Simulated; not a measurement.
# What the image correction does: V_F(1) in YF₃

An F vacancy (V_F(1)) in YF₃ (Pnma), in a supercell of 64 atoms, by PBEsol. The number in brackets tells inequivalent sites apart, in the order of the run's input. The same total energies are turned into formation energies twice: with the image charges screened by the host's static dielectric constant, and with no image correction.

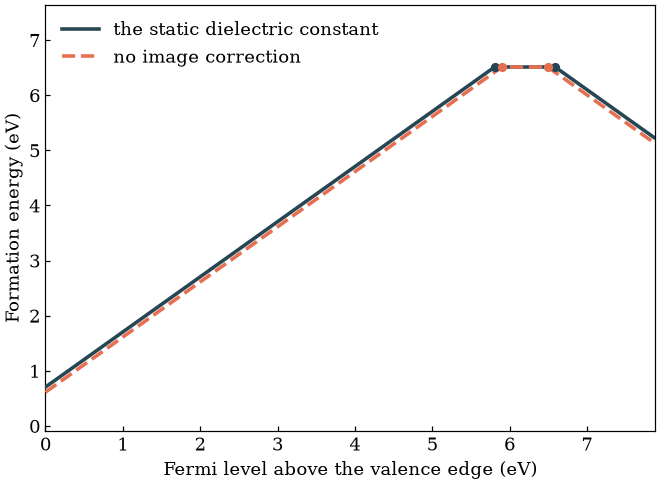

| charge state | static dielectric constant (eV) | no image correction (eV) | difference (eV) |
| --- | --- | --- | --- |
| +1 | 0.70 | 0.61 | −0.09 |
| 0 | 6.51 | 6.51 | 0.00 |
| −1 | 13.10 | 13.00 | −0.09 |

A very large dielectric constant was given, which removes the image correction; the state −1 shifts down by 0.09 eV, while the neutral one stays. ε(+1/0) moves from 5.81 to 5.90 eV above the valence edge. Energies are for the Fermi level at the valence edge, with pure elements as references.

Values given without a source come from calculations.

Measured cost of this study's runs, whether or not they are used above, all on 4 threads of Arm Neoverse V2, shared host:

| run | level | formula | atoms | charge | k-mesh | cutoff | runs | wall time |
| --- | --- | --- | --- | --- | --- | --- | --- | --- |
| relaxation of atoms | PBEsol | Y16F47 | 63 | -1 | 1×1×1 | 420 eV | 1 | 64 s |
| relaxation of atoms | PBEsol, spin-polarised | Y16F47 | 63 | 0 | 1×1×1 | 420 eV | 1 | 83 s |
| relaxation of atoms | PBEsol | Y16F47 | 63 | +1 | 1×1×1 | 420 eV | 1 | 44 s |
| relaxation of atoms | PBEsol | YF3 | 32 | 0 | 1×1×2 | 420 eV | 1 | 4.8 s |
| SCF and bands | PBEsol | YF3 | 16 | 0 | 5×4×6 | 420 eV | 2 | 40 to 41 s each |
| SCF, from a saved state | PBEsol | Y16F47 | 63 | -1 | 2×2×2 | 420 eV | 1 | 53 s |
| SCF, from a saved state | PBEsol, spin-polarised | Y16F47 | 63 | 0 | 2×2×2 | 420 eV | 2 | 2.8 min each |
| SCF and fields at the nuclei, from a saved state | PBEsol, spin-polarised | Y16F47 | 63 | 0 | 2×2×2 | 420 eV | 1 | 1.8 min |
| SCF, from a saved state | PBEsol | Y16F47 | 63 | +1 | 2×2×2 | 420 eV | 1 | 50 s |
| SCF | PBEsol | YF3 | 32 | 0 | 2×2×4 | 420 eV | 1 | 6.9 s |
| place-levels (post-processing) | PBEsol | Y16F47 | 63 | 0 | – | – | 1 | 0.25 s |
| place-levels (post-processing) (altered settings) | PBEsol | Y16F47 | 63 | 0 | – | – | 1 | 0.24 s |

Each time is that of one step. Some steps read the files of earlier runs, which need not all be listed here.
